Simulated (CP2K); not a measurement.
**A series of single points on Ni**

System: Ni (Fm-3m, 1 atom in the cell).
Method: Kohn-Sham DFT of a periodic cell, LDA, GTH-PADE with UZH-TZVP basis (short-range sets on d metals), spin-polarised (CP2K 2026.2).

The 6 runs differ only in the geometry, by an even scaling of the cell at fixed fractional positions. The structure derives from a Materials Project entry.

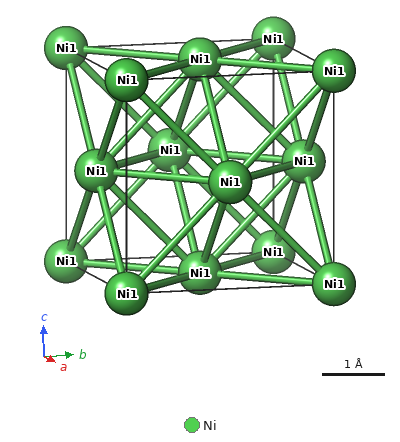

Figure 1. The structure of run 4 (ball-and-stick view of the cell 4 times as large as that of the calculation, set on its symmetry axes, seen slightly off an axis; atoms are numbered from 1 in the order of the input). An atom can appear more than once, as a periodic image.

**Input of run 4**
```
&GLOBAL
  PROJECT ni_eos
  RUN_TYPE ENERGY_FORCE
  PRINT_LEVEL LOW
&END GLOBAL
&FORCE_EVAL
  METHOD QS
  STRESS_TENSOR ANALYTICAL
  &DFT
    BASIS_SET_FILE_NAME BASIS_MOLOPT_UCL
    POTENTIAL_FILE_NAME GTH_POTENTIALS
    UKS T
    MULTIPLICITY 3
    WFN_RESTART_FILE_NAME previous-RESTART.kp
    &MGRID
      CUTOFF 600
      REL_CUTOFF 60
      NGRIDS 4
    &END MGRID
    &QS
      METHOD GPW
      EPS_DEFAULT 1.0E-9
    &END QS
    &KPOINTS
      SCHEME MONKHORST-PACK 13 13 13
      GAMMA_CENTERED T
      SYMMETRY T
      SYMMETRY_BACKEND SPGLIB
    &END KPOINTS
    &SCF
      SCF_GUESS RESTART
      EPS_SCF 1.0E-6
      MAX_SCF 150
      ADDED_MOS 11 13
      CHOLESKY OFF
      EPS_EIGVAL 1.0E-7
      &DIAGONALIZATION ON
        ALGORITHM STANDARD
      &END DIAGONALIZATION
      &MIXING ON
        METHOD PULAY_MIXING
        ALPHA 0.4
        BETA 1.5
        NBUFFER 6
      &END MIXING
      &SMEAR ON
        METHOD FERMI_DIRAC
        ELECTRONIC_TEMPERATURE [K] 1160.452
      &END SMEAR
    &END SCF
    &XC
      &XC_FUNCTIONAL
        &LDA_X
        &END LDA_X
        &LDA_C_PW
        &END LDA_C_PW
      &END XC_FUNCTIONAL
    &END XC
    &PRINT
      &KPOINTS ON
      &END KPOINTS
      &MULLIKEN ON
      &END MULLIKEN
      &MO ON
        ENERGIES T
        OCCUPATION_NUMBERS T
        &EACH
          QS_SCF 0
        &END EACH
        ADD_LAST NUMERIC
      &END MO
    &END PRINT
  &END DFT
  &SUBSYS
    &CELL
      ABC 2.4735731865 2.4735731864 2.4735731864
      ALPHA_BETA_GAMMA 59.9999999989 60.0000000007 60.0000000007
      PERIODIC XYZ
    &END CELL
    &COORD
      SCALED
      Ni  0.0000000000 0.0000000000 0.0000000000
    &END COORD
    &KIND Ni
      BASIS_SET TZVP-MOLOPT-SR-GTH-q18
      POTENTIAL GTH-PADE-q18
      MAGNETIZATION 1.0
    &END KIND
    &PRINT
      &ATOMIC_COORDINATES ON
      &END ATOMIC_COORDINATES
      &CELL ON
      &END CELL
    &END PRINT
  &END SUBSYS
  &PRINT
    &FORCES ON
    &END FORCES
    &STRESS_TENSOR ON
    &END STRESS_TENSOR
  &END PRINT
&END FORCE_EVAL
```

Command:
```bash
OMP_NUM_THREADS=1 cp2k.psmp -i ni_eos.inp -o ni_eos.out
```

Lattice vectors (Å) and fractional positions of run 4:
```
   2.473573    0.000000    0.000000
   1.236787    2.142177    0.000000
   1.236787    0.714059    2.019664
Ni  0.000000  0.000000  0.000000
```

Run 2 has the same physical settings and fractional positions; its lattice vectors (Å) are:
```
   2.424088    0.000000    0.000000
   1.212044    2.099322    0.000000
   1.212044    0.699774    1.979260
```

**Results, with one run withheld**

| run | volume per atom (Å³) | free energy per atom, from the lowest run given (meV) | pressure (GPa) |
| --- | --- | --- | --- |
| 1 | 9.862 | 0.00 | 3.70 |
| 2 | 10.072 | ? | ? |
| 3 | 10.282 | 4.95 | −7.04 |
| 4 | 10.702 | 34.92 | −15.46 |
| 5 | 10.912 | 57.50 | −18.95 |
| 6 | 11.122 | 84.39 | −22.03 |

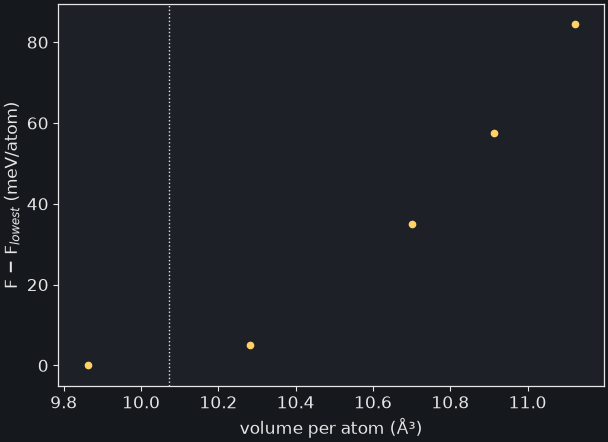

Figure 2. Free energy per atom of the runs given; the dotted line marks run 2.

Estimate the energy of run 2 from the others.

A cubic polynomial in V^(−2/3) (the Birch–Murnaghan form), fitted to the 5 runs given, misses them by at most 0.01 meV per atom. With x = V^(−2/3) − 0.20776 Å⁻², it reads F = 22.34 − 6112 x + 3.8474e+05 x² + 8.3624e+05 x³ (meV per atom). At run 2 it gives −1.05 meV per atom, and the run itself gives −1.04. The slope of the fit gives a pressure −dF/dV of −2.00 GPa there, and the run prints −2.00 GPa. The fit has its minimum at 9.996 Å³ per atom, where V d²F/dV² gives 267 GPa: the bulk modulus at this level, since symmetry fixes the shape and the positions.

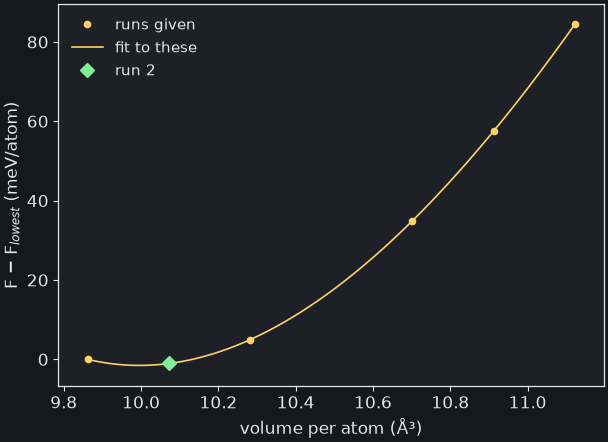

Figure 3. The fit and the withheld run.

**Some lines of the output (run 2)**
```
[...]
 CELL| Volume [angstrom^3]:                                            10.072340
 CELL_REF| Volume [angstrom^3]:                                        10.072340
                        Smear method:                                FERMI_DIRAC
  Step     Update method      Time    Convergence         Total energy    Change
  Fermi energy:                                                 0.50789974853074
  Total energy:                                              -169.24510380024299
  Total energy (extrapolated to T->0):                       -169.24421984775915
 MO| E(Fermi):            0.507900 a.u.         13.820655 eV
```

Run times: 6 timed runs behind this (LDA single point) took 2.2 to 3.1 min of wall time each (median 2.5 min), on one thread of Arm Neoverse V1. The hosts were shared with other jobs, which can slow a run.
